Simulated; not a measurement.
Single-point calculation of TiHSeCl₃

The run: single-point calculation of TiHSeCl₃, SMILES [Cl][Ti]([Cl])([Cl])[SeH]. Method and program: RKS B2PLYP/cc-pVTZ.

The geometry was changed on purpose from one at this level: PBE0-D4/def2-TZVP. Figures and captions count atoms from 1; the log counts them from 0 in places.

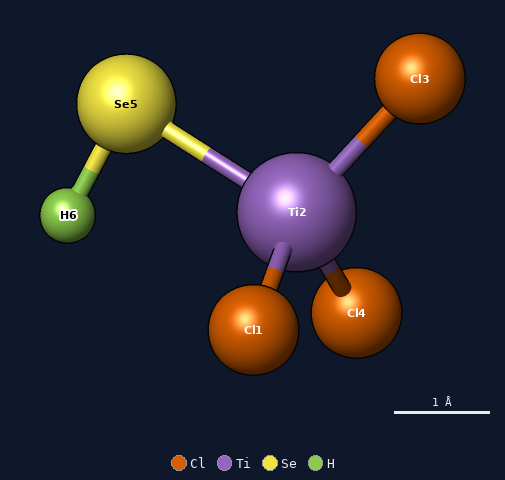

Fig. 1: The structure as given in the input (ball-and-stick view, seen at a tilt; atoms are numbered from 1 in the order of the input). Sticks mark near contacts. Bond lengths as drawn: Cl–Ti 1.99 to 2.00 Å, H–Se 1.36 Å and Se–Ti 2.20 Å.

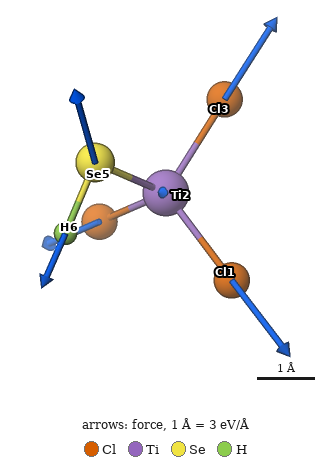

Fig. 2: Forces on the atoms as blue arrows (ball-and-stick view, seen at a tilt; atoms are numbered from 1 in the order of the input). The largest act on Cl1 (5.31 eV/Å); Cl3, Cl4 (5.30 eV/Å); Se5 (5.27 eV/Å); H6 (3.23 eV/Å). The geometry is not a stationary point of this energy.

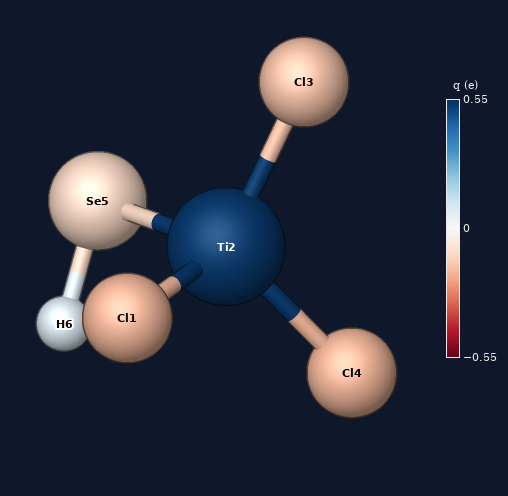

Fig. 3: Mulliken charges, as the colour of each atom (ball-and-stick view, seen at a tilt; atoms are numbered from 1 in the order of the input; Mulliken charges depend strongly on the basis). By element: Cl −0.17 to −0.15, Ti +0.53, Se −0.10 and H +0.07 e.

The input that produced these results follows, with the program's output.

**Input**
```yaml
crystal:
  periodic: [false, false, false]
  atoms:
    - {symbol: Cl, position_ang: [-0.934403, -1.157041, 1.470730]}
    - {symbol: Ti, position_ang: [0.238153, -0.418691, 0.031897]}
    - {symbol: Cl, position_ang: [2.164803, -0.789718, 0.352611]}
    - {symbol: Cl, position_ang: [-0.384182, -1.090229, -1.743581]}
    - {symbol: Se, position_ang: [0.124968, 1.777214, 0.057933]}
    - {symbol: H, position_ang: [-1.209330, 1.678474, -0.169600]}
basis:
  gaussian: {orbitals: cc-pVTZ}
hamiltonian: {xc: {name: B2PLYP}}
scf: {lower_state_search: full}
output: {forces: true}
```

Launched with:
```bash
dft run in.yaml --threads 4 --pin off --events-out ev --progress --plain --max-ram 11315MiB
```

**The program's output**
```
Functional definition: B2PLYP
  name "B2PLYP"
  cite "Grimme, J. Chem. Phys. 124, 034108 (2006) doi:10.1063/1.2148954"
  cite "Becke, Phys. Rev. A 38, 3098 (1988) doi:10.1103/PhysRevA.38.3098"
  cite "Lee, Yang & Parr, Phys. Rev. B 37, 785 (1988) doi:10.1103/PhysRevB.37.785"
  parameter a = 0.53
  parameter c = 0.27
  exchange = (1 - a)*b88_x + a*exact_x
  correlation = (1 - c)*lyp_c + c*(mp2_os + mp2_ss)
1499 factors; integrals over basis functions are off by at most 9.6e-4 eV
mean field evaluation 1: about -126019.3976 eV, gradient 1.9e1 eV
mean field evaluation 2: about -126019.4645 eV, gradient 1.9e1 eV
mean field evaluation 4: about -126020.1818 eV, gradient 9.4e0 eV
mean field evaluation 8: about -126020.3707 eV, gradient 2.8e-1 eV
mean field evaluation 16: about -126020.3713 eV, gradient 4.9e-4 eV
mean field evaluation 32: about -126020.3159 eV, gradient 7.5e-1 eV
mean field evaluation 64: about -126020.3713 eV, gradient 4.8e-3 eV
mean field evaluation 96: about -126020.3713 eV, gradient 1.8e-5 eV
mean field -126020.37133175 eV, -4631.1632267663 hartree, gradient 4.8e-6 eV, S^2 0.000000; 3 other end points of the search recorded, 0 dependent functions left out
29 core orbitals not correlated: weight in the atoms' cores, before any rotation towards them, 1.000 or more for the frozen orbitals, at most 0.000 for the correlated occupied ones
reference -126020.37151227 eV, -4631.1632334002 hartree; 25, 25 occupied and 173, 173 virtual orbitals, 1499 factors
second order -43.39062027 eV of doubles, -0.00000000 eV of singles
the calculation of the forces begins
Total energy: -126032.08697974 eV, -4631.5937688888 hartree
Atom 0 at    -0.934403    -1.157041     1.470730 Å, force    -3.083432    -2.004062     3.824344 eV/Å
Atom 1 at     0.238153    -0.418691     0.031897 Å, force    -0.156432     0.681098    -0.013250 eV/Å
Atom 2 at     2.164803    -0.789718     0.352611 Å, force     5.126374    -1.046463     0.853625 eV/Å
Atom 3 at    -0.384182    -1.090229    -1.743581 Å, force    -1.623434    -1.825736    -4.707009 eV/Å
Atom 4 at     0.124968     1.777214     0.057933 Å, force     2.915070     4.349440     0.582862 eV/Å
Atom 5 at    -1.209330     1.678474    -0.169600 Å, force    -3.178146    -0.154276    -0.540571 eV/Å
Dipole moment:    -0.067987     0.055241    -0.009979 e Å
```

**Results in brief**

```tsv
quantity	value
outcome	converged
total energy	−126032.0870 eV
mean-field energy	−126020.3715 eV
SCF solution under orbital rotations	stable
largest force (length of the vector)	5.306 eV/Å
dipole moment	0.42 D
hardware	4 threads of Arm Neoverse V1, 23 GiB of memory available, shared host
wall time	41 s (CPU time 2.6 min)
peak memory	0.89 GiB
```
